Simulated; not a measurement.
# Sharvin conductance of Al (Fm-3m), part 2 of 3

Is Al (Fm-3m) a good ballistic conductor?

unnamed code; plane-wave DFT, PBE, PAW files; ballistic transport by layer matching (Landauer), zero bias.

So far, lead conductance per cell (G₀): step 3 (current along the normal of (100)) 1.62.

**5. Current along the normal of (111)**

System of this step: Al. The structure is cubic, space group Fm-3m (No. 225). Conventional cell: a = 4.048 Å, b = 4.048 Å, c = 4.048 Å, α = 90.00°, β = 90.00°, γ = 90.00°. Nearest to Al lie 12 Al at 2.86 Å. built on the (1 1 1) plane.

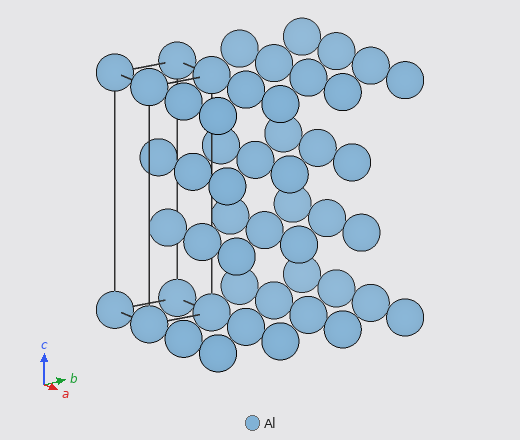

The cell of this step (aluminium light blue). 3×3×1 cells are drawn. Some periodic images of atoms are drawn too.

input.yaml

```yaml
crystal:
  lattice:
    - [2.862347037, 0.0, 0.0]
    - [-1.4311735185, 2.4788652485, 0.0]
    - [0.0, 0.0, 7.0112897075]
  atoms:
    - { symbol: Al, position: [0.0, 0.0, 0.0] }
    - { symbol: Al, position: [0.3333333333, 0.6666666667, 0.3333333333] }
    - { symbol: Al, position: [0.6666666667, 0.3333333333, 0.6666666667] }
hamiltonian:
  xc: pbe
scf:
  occupations: { method: methfessel_paxton, width: 0.1 }
kpoints:
  mp_grid: { grid: [16, 16, 6] }
output:
  transmission:
    leads: [[0, 0]]
    kmesh: [34, 34]
    e_range: [-0.27, 0.27]
    de: 0.036
```

Started as:

```console
$ dft run input.yaml --threads 4 --pin off --max-ram 14336MiB --backend cpu --events-out ev --progress --plain --runs-dir out
```

Numbers of over 12 decimals in the logs are rounded to 6 here.

The program printed:

```text
[...]
Crystal: 3 atoms, lattice volume = 49.748 Å³
Basis set: ecut = 420 eV, 995 PW (Γ)
Bands: 9, of which v1, the nominal top of the filled ones, is band 5 counted from 1 (4 counted from 0)
Symmetry: 36 space group operations
[...]
k-points: 162 of 1536
[...]
SCF iter   1: F=—  HF=-1612.516650 eV  |F-HF|=—  |Δ(HF+E_count)|=         —  Δρ=4.57e-4  dr2=2.83e-5  ethr=1.77e-3  ⟨swp⟩=5.6  Hψ=11351  notcnv=0
[...]
SCF iter   4: F=-1612.516787 eV  HF=-1612.516787 eV  |F-HF|=9.78e-11  |Δ(HF+E_count)|=   3.34e-8  S|Δr|=    0.00e0  Δρ=6.38e-6  dr2=1.21e-8  ethr=1.11e-9  ⟨swp⟩=3.4  Hψ=5019  notcnv=0
SCF 1 converged in 4 iterations: F = -1612.516787 eV  dr2 = 1.21e-8
[...]
transmission: 108 of 1026 steps passed
transmission: 207 of 1026 steps passed
[...]
transmission: 1026 of 1026 steps passed
SCF converged after 4 iterations
[...]
Free energy (F): -1612.516787 eV
[...]
Internal energy: -1612.516743 eV  (E = F + TS)
E sigma→0 (E₀):  -1612.516776 eV
Entropy (-TS):   -0.000044 eV (-0.015 meV/atom)
Fermi energy:    7.911683 eV
[...]
--- Band table (eV; the first three rows and the last of 162) ---
[...]
--- Transmission ---
  basis      : 61 plane waves across, 9 finite elements along
  points     : 114, standing for a mesh of 34 x 34
[...]
crystal 0  : Al3, at the sites [0, 0], period 7.0113 Å: whole cells are its period
[...]
filled         : 8.9 meV over the level at which it is neutral
    channels       : 1.371107e0 a spin
[...]
slowest decay  : 0.0661 /Å at (0.2941, 0.2941)
```

It took 21 s on 4 threads of Arm Neoverse V1, shared host; peak memory 0.34 GiB.

Numbers from this step:

| Property | Result |
| --- | --- |
| free energy | -1612.5168 eV |
| Fermi energy | 7.912 eV |
| cell area | 7.095 Å² |
| ballistic conductance of the lead | 1.48e15 S/m² |
| estimated errors of the lead's conductance | 0, 3.1, 0.3 % (band edges, k-mesh, distance from neutral) |
| lead conductance per cell | 1.354 G₀ |

Per spin. The open channels, zone mean, lead by energy, zero at the Fermi level:

```
energy (eV)  open channels, zone mean, lead
     -0.270                            1.27
     -0.234                            1.29
     -0.198                            1.31
     -0.162                            1.30
     -0.126                            1.30
     -0.090                            1.29
     -0.054                            1.33
     -0.018                            1.34
      0.018                            1.37
      0.054                            1.36
      0.090                            1.39
      0.126                            1.43
      0.162                            1.40
      0.198                            1.41
      0.234                            1.41
      0.270                            1.44
```

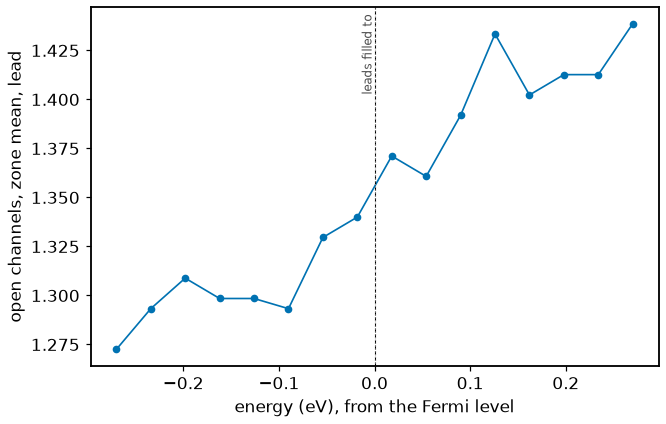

Open channels, zone mean, lead, plotted against energy.

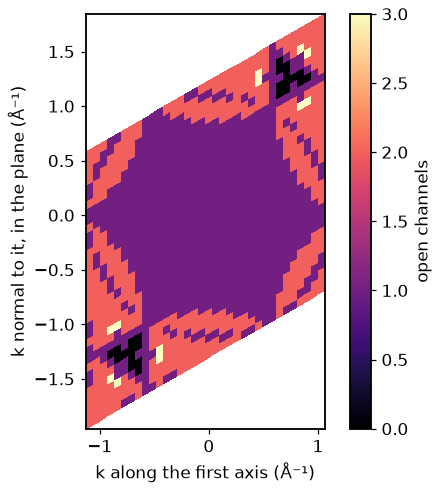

Open channels over k1 and k2. At -0.0180 eV from the Fermi level (the log's summary may quote the solved energy on the other side of it).

The ballistic conductance of the lead is 1.5e15 S/m², 0.82 % over the 1.5e15 S/m² of the last finished run, within the error estimates, leads' steps apart, of 5.9 and 3.1 %.

**6. Current along the normal of (210)**

The cell is set up so that its first two vectors span the (210) plane. A perfect crystal passes every channel, so the count of right-moving states at the Fermi level is the result.

This run holds the same structure in another cell (a 2.862 → 4.958 Å, b 2.862 → 4.048 Å, c 7.011 → 2.862 Å, β 90.0 → 106.8°, γ 120.0 → 65.9°).

input.yaml

```yaml
crystal:
  lattice:
    - [4.957730497, 0.0, 0.0]
    - [1.6525768323, 3.6952741352, 0.0]
    - [-0.8262884162, 0.3695274135, 2.7154608273]
  atoms:
    - { symbol: Al, position: [0.0, 0.0, 0.0] }
    - { symbol: Al, position: [0.6666666667, 0.6666666667, 0.3333333333] }
    - { symbol: Al, position: [0.3333333333, 0.3333333333, 0.6666666667] }
hamiltonian:
  xc: pbe
scf:
  occupations: { method: methfessel_paxton, width: 0.1 }
kpoints:
  mp_grid: { grid: [11, 11, 14] }
output:
  transmission:
    leads: [[0, 0]]
    kmesh: [22, 22]
    e_range: [-0.27, 0.27]
    de: 0.036
```

The program printed:

```text
Warning: crystal.symmetry: narrowed to the stabiliser of the k-point mesh — unitary ops 24 → 12; excluded 12 operations that carry a point of the 11×11×14 mesh (shift [0, 0, 0]) off the mesh (the run samples exactly the mesh kpoints.mp_grid names, as under crystal.symmetry.detect: false, and its converged state has the mesh's symmetry, not the crystal's; ε∞, the Born charges and the force constants of a linear response (`dielectric:` by the response, `phonons.method: dfpt`) are averaged over those of the crystal's operations that the state keeps within a tolerance, where `mesh_tensors`, `unaveraged_element` or `gamma_mean_max_change_ev_ang2` stands beside them; [rest of the remark cut]
[...]
Crystal: 3 atoms, lattice volume = 49.748 Å³
Basis set: ecut = 420 eV, 977 PW (Γ)
Bands: 9, of which v1, the nominal top of the filled ones, is band 5 counted from 1 (4 counted from 0)
Symmetry: 12 space group operations
k-points: 468 of 1694
[...]
SCF iter   1: F=—  HF=-1612.502826 eV  |F-HF|=—  |Δ(HF+E_count)|=         —  Δρ=4.82e-4  dr2=4.03e-5  ethr=1.77e-3  ⟨swp⟩=5.6  Hψ=32656  notcnv=0
[...]
SCF iter   4: F=-1612.502947 eV  HF=-1612.502947 eV  |F-HF|=4.47e-9  |Δ(HF+E_count)|=   7.74e-8  S|Δr|=    0.00e0  Δρ=6.89e-6  dr2=1.72e-8  ethr=1.11e-9  ⟨swp⟩=3.2  Hψ=14556  notcnv=0
SCF 1 converged in 4 iterations: F = -1612.502947 eV  dr2 = 1.72e-8
[...]
transmission: 56 of 532 steps passed
transmission: 108 of 532 steps passed
[...]
transmission: 532 of 532 steps passed
SCF converged after 4 iterations
[...]
Free energy (F): -1612.502947 eV
[...]
Internal energy: -1612.503316 eV  (E = F + TS)
E sigma→0 (E₀):  -1612.503039 eV
Entropy (-TS):   0.000369 eV (0.123 meV/atom)
Fermi energy:    7.872522 eV
[...]
--- Band table (eV; the first three rows and the last of 468) ---
[...]
--- Transmission ---
  basis      : 161 plane waves across, 4 finite elements along
  points     : 133, standing for a mesh of 22 x 22
[...]
crystal 0  : Al3, at the sites [0, 0], period 2.7155 Å: whole cells are its period
[...]
filled         : 24.2 meV under the level at which it is neutral
    channels       : 3.564050e0 a spin
[...]
```

Run time: 3.3 min. Hardware: 4 threads; peak memory 0.5 GiB; 12 min of CPU time.

Numbers from this step:

| Item | Value |
| --- | --- |
| free energy | -1612.5029 eV |
| energy at zero smearing | -1612.5030 eV |
| Fermi energy | 7.873 eV |
| cell area | 18.32 Å² |
| ballistic conductance of the lead | 1.50e15 S/m² |
| estimated errors of the lead's conductance | 0, 3.6, 0.4 % (band edges, k-mesh, distance from neutral) |
| lead conductance per cell | 3.549 G₀ |

Per spin. Open channels, zone mean, lead against energy, zero at the Fermi level:

```
energy (eV)  open channels, zone mean, lead
     -0.270                            3.35
     -0.234                            3.33
     -0.198                            3.35
     -0.162                            3.42
     -0.126                            3.44
     -0.090                            3.47
     -0.054                            3.51
     -0.018                            3.54
      0.018                            3.56
      0.054                            3.56
      0.090                            3.59
      0.126                            3.61
      0.162                            3.63
      0.198                            3.66
      0.234                            3.66
      0.270                            3.70
```

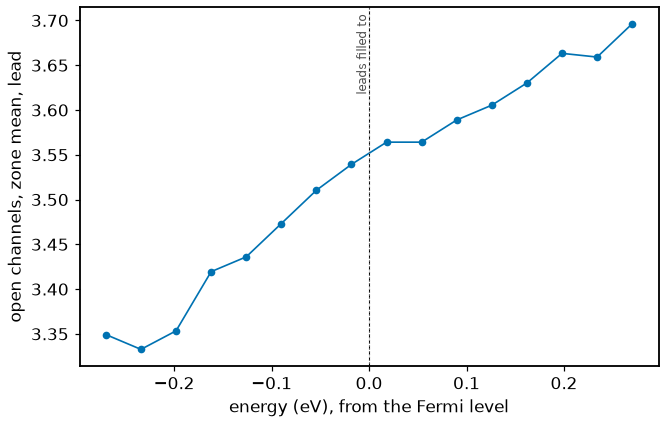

Open channels, zone mean, lead against energy.

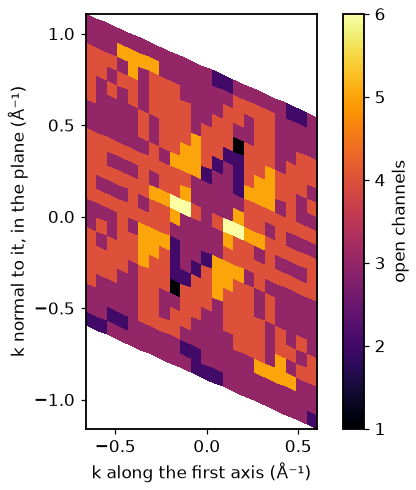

Open channels over k1 and k2. At -0.0180 eV from the Fermi level (the log's summary may quote the solved energy on the other side of it).

K parallel (0, 0); listed up to 1.5 Å⁻¹. Im kz of the slowest decaying states against energy, zero at the Fermi level:

```
energy (eV)  decay 1 (Å⁻¹)  decay 2 (Å⁻¹)
     -0.270         0.0649          0.369
     -0.234         0.0647          0.355
     -0.198         0.0642          0.341
     -0.162         0.0634          0.326
     -0.126         0.0621          0.310
     -0.090         0.0605          0.293
     -0.054         0.0585          0.276
     -0.018         0.0558          0.257
      0.018         0.0526          0.236
      0.054         0.0485          0.213
      0.090         0.0433          0.188
      0.126         0.0364          0.157
      0.162         0.0259          0.119
      0.198          0.056              -
      0.234              -              -
      0.270              -              -
```

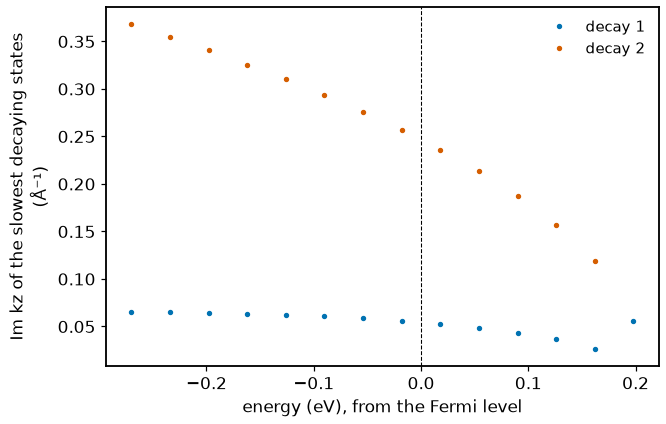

Im kz of the slowest decaying states against energy.

The ballistic conductance of the lead is 1.5e15 S/m², 1.5 % over the 1.5e15 S/m² of the last finished run, within the error estimates, leads' steps apart, of 3.1 and 3.6 %.

**7. Figures of merit**

This step: plane-wave DFT, PBE, PAW files; ballistic transport by layer matching (Landauer), zero bias; Drude sums at 300 K from the states by energy.

Numbers from this step:

| Property | Result |
| --- | --- |
| neutral level | 0.004507 eV from the run's Fermi level |
| DOS at the Fermi level | 0.4100 states/eV a cell |
| DOS at the Fermi level per atom | 0.4100 states/eV an atom |
| plasma energies | 12.46, 12.46, 12.46 eV |
| r.m.s. Fermi speed | 1549875 m/s |
| resistivity × relaxation time, principal values | 3.15e-22, 3.15e-22, 3.15e-22 Ω m s |
| resistivity × relaxation time | 3.15e-22 Ω m s |

Conductivity over relaxation time, 300 K, Cartesian axes of the cell (S/(m s)):

```
3171660000000000131072                      0                      0
                     0 3171660000000000131072                      0
                     0                      0 3171660000000000131072
```

The density of states, thermal kernel of 300 K by energy, zero at the neutral level; read off at these points:

```
energy (eV)  density of states, thermal kernel of 300 K (states/eV a cell)
      -1.40                                                          0.370
      -1.20                                                          0.381
      -1.00                                                          0.392
      -0.85                                                          0.403
      -0.80                                                          0.400
      -0.60                                                          0.381
      -0.40                                                          0.382
      -0.20                                                          0.392
       0.00                                                          0.410
       0.20                                                          0.419
       0.40                                                          0.422
       0.60                                                          0.423
       0.80                                                          0.422
       1.00                                                          0.421
       1.20                                                          0.428
       1.40                                                          0.434
```

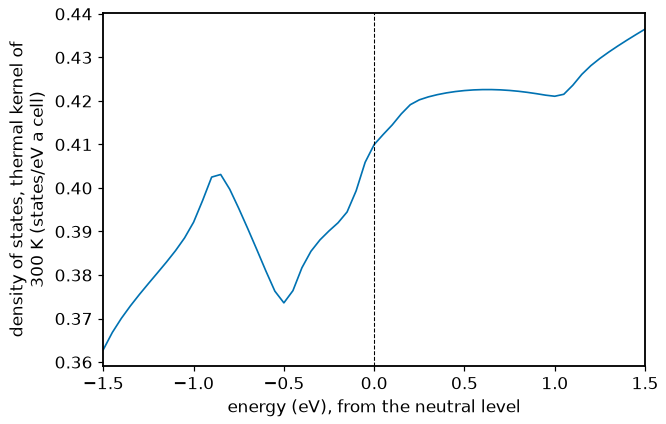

Density of states, thermal kernel of 300 K, plotted against energy.

The squared plasma energy, xx = yy = zz by chemical potential, zero at the neutral level:

```
chemical potential (eV)  squared plasma energy, xx = yy = zz (eV²)
                   -1.4                                        134
                   -1.2                                        139
                   -1.0                                        144
                   -0.8                                        148
                   -0.6                                        148
                   -0.4                                        147
                   -0.2                                        149
                    0.0                                        155
                    0.2                                        163
                    0.4                                        170
                    0.6                                        175
                    0.8                                        180
                    1.0                                        185
                    1.2                                        189
                    1.4                                        194
```

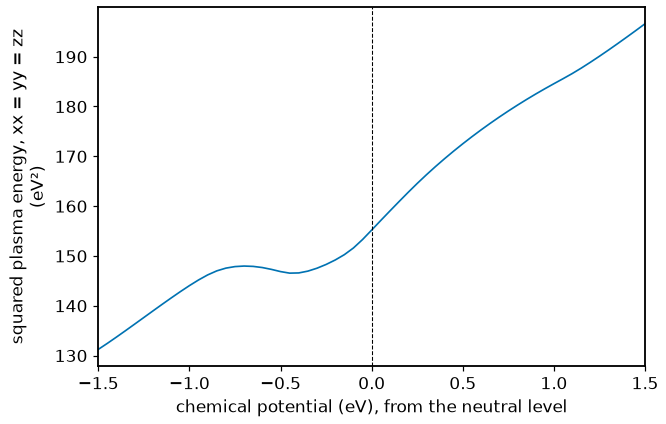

Squared plasma energy, xx = yy = zz, plotted against chemical potential.

The last column is rho x lambda for a spherical Fermi surface alone. Sharvin, by row:

```
   run  G per area (S/m²)  0.75 / (G per area) (Ω m²)
hkl100            1.53e15                    4.89e-16
hkl110            1.47e15                    5.11e-16
hkl111            1.48e15                    5.07e-16
hkl210            1.50e15                    5.00e-16
```

**8. Transmission mesh of span 20 Å**

This rung of the mesh ladder takes 10×10 points.

This step: plane-wave DFT, PBE, PAW files; ballistic transport by layer matching (Landauer), zero bias.

input.yaml

```yaml
crystal:
  lattice:
    - [2.862347037, 0.0, 0.0]
    - [-1.4311735185, 2.4788652485, 0.0]
    - [0.0, 0.0, 7.0112897075]
  atoms:
    - { symbol: Al, position: [0.0, 0.0, 0.0] }
    - { symbol: Al, position: [0.3333333333, 0.6666666667, 0.3333333333] }
    - { symbol: Al, position: [0.6666666667, 0.3333333333, 0.6666666667] }
hamiltonian:
  xc: pbe
scf:
  occupations: { method: methfessel_paxton, width: 0.1 }
kpoints:
  mp_grid: { grid: [16, 16, 6] }
output:
  transmission:
    leads: [[0, 0]]
    kmesh: [10, 10]
    e_range: [-0.27, 0.27]
    de: 0.036
```

The program printed:

```text
[...]
Crystal: 3 atoms, lattice volume = 49.748 Å³
Basis set: ecut = 420 eV, 995 PW (Γ)
Bands: 9, of which v1, the nominal top of the filled ones, is band 5 counted from 1 (4 counted from 0)
Symmetry: 36 space group operations
[...]
k-points: 162 of 1536
[...]
SCF iter   1: F=—  HF=-1612.516650 eV  |F-HF|=—  |Δ(HF+E_count)|=         —  Δρ=4.57e-4  dr2=2.83e-5  ethr=1.77e-3  ⟨swp⟩=5.6  Hψ=11351  notcnv=0
[...]
SCF iter   4: F=-1612.516787 eV  HF=-1612.516787 eV  |F-HF|=9.78e-11  |Δ(HF+E_count)|=   3.34e-8  S|Δr|=    0.00e0  Δρ=6.38e-6  dr2=1.21e-8  ethr=1.11e-9  ⟨swp⟩=3.4  Hψ=5019  notcnv=0
SCF 1 converged in 4 iterations: F = -1612.516787 eV  dr2 = 1.21e-8
[...]
transmission: 18 of 126 steps passed
transmission: 27 of 126 steps passed
[...]
transmission: 126 of 126 steps passed
SCF converged after 4 iterations
[...]
Free energy (F): -1612.516787 eV
[...]
Internal energy: -1612.516743 eV  (E = F + TS)
E sigma→0 (E₀):  -1612.516776 eV
Entropy (-TS):   -0.000044 eV (-0.015 meV/atom)
Fermi energy:    7.911683 eV
[...]
--- Band table (eV; the first three rows and the last of 162) ---
[...]
--- Transmission ---
  basis      : 61 plane waves across, 9 finite elements along
  points     : 14, standing for a mesh of 10 x 10
[...]
crystal 0  : Al3, at the sites [0, 0], period 7.0113 Å: whole cells are its period
[...]
filled         : 82.1 meV under the level at which it is neutral
    channels       : 1.330000e0 a spin
[...]
slowest decay  : 0.0657 /Å at (0.3000, 0.3000)
```

Run time: 3.7 s. Hardware: 4 threads; peak memory 0.34 GiB.

The run finished with changed settings (output.transmission.kmesh = [10, 10]); it serves as a test.

**9. Transmission mesh of span 40 Å**

This rung of the mesh ladder takes 18×18 points.

input.yaml, as its differences from that of step 8:

```diff
@@ -18,3 +18,3 @@
     leads: [[0, 0]]
-    kmesh: [10, 10]
+    kmesh: [18, 18]
     e_range: [-0.27, 0.27]
```

The program printed:

```text
[...]
Crystal: 3 atoms, lattice volume = 49.748 Å³
Basis set: ecut = 420 eV, 995 PW (Γ)
Bands: 9, of which v1, the nominal top of the filled ones, is band 5 counted from 1 (4 counted from 0)
Symmetry: 36 space group operations
[...]
k-points: 162 of 1536
[...]
SCF iter   1: F=—  HF=-1612.516650 eV  |F-HF|=—  |Δ(HF+E_count)|=         —  Δρ=4.57e-4  dr2=2.83e-5  ethr=1.77e-3  ⟨swp⟩=5.6  Hψ=11351  notcnv=0
[...]
SCF iter   4: F=-1612.516787 eV  HF=-1612.516787 eV  |F-HF|=9.78e-11  |Δ(HF+E_count)|=   3.34e-8  S|Δr|=    0.00e0  Δρ=6.38e-6  dr2=1.21e-8  ethr=1.11e-9  ⟨swp⟩=3.4  Hψ=5019  notcnv=0
SCF 1 converged in 4 iterations: F = -1612.516787 eV  dr2 = 1.21e-8
[...]
transmission: 36 of 333 steps passed
transmission: 72 of 333 steps passed
[...]
transmission: 333 of 333 steps passed
SCF converged after 4 iterations
[...]
Free energy (F): -1612.516787 eV
[...]
Internal energy: -1612.516743 eV  (E = F + TS)
E sigma→0 (E₀):  -1612.516776 eV
Entropy (-TS):   -0.000044 eV (-0.015 meV/atom)
Fermi energy:    7.911683 eV
[...]
--- Band table (eV; the first three rows and the last of 162) ---
[...]
--- Transmission ---
  basis      : 61 plane waves across, 9 finite elements along
  points     : 37, standing for a mesh of 18 x 18
[...]
crystal 0  : Al3, at the sites [0, 0], period 7.0113 Å: whole cells are its period
[...]
filled         : 30.1 meV over the level at which it is neutral
    channels       : 1.373457e0 a spin
[...]
slowest decay  : 0.0945 /Å at (0.3333, 0.3333)
```

It took 7.7 s on 4 threads; peak memory 0.34 GiB; 27 s of CPU time.

The run finished with changed settings (output.transmission.kmesh = [18, 18]); it serves as a test.

(Continued in part 3 of 3.)

[Logs are printed without paths, hosts, clocks, repeated set-up lines and the standing remarks that a program may print on its own settings, such as how far it seeks lower states.]

[Hosts, paths, dates, database ids (printed as entryN), source tags and the programs' standing remarks are cut or masked in the printed files.]
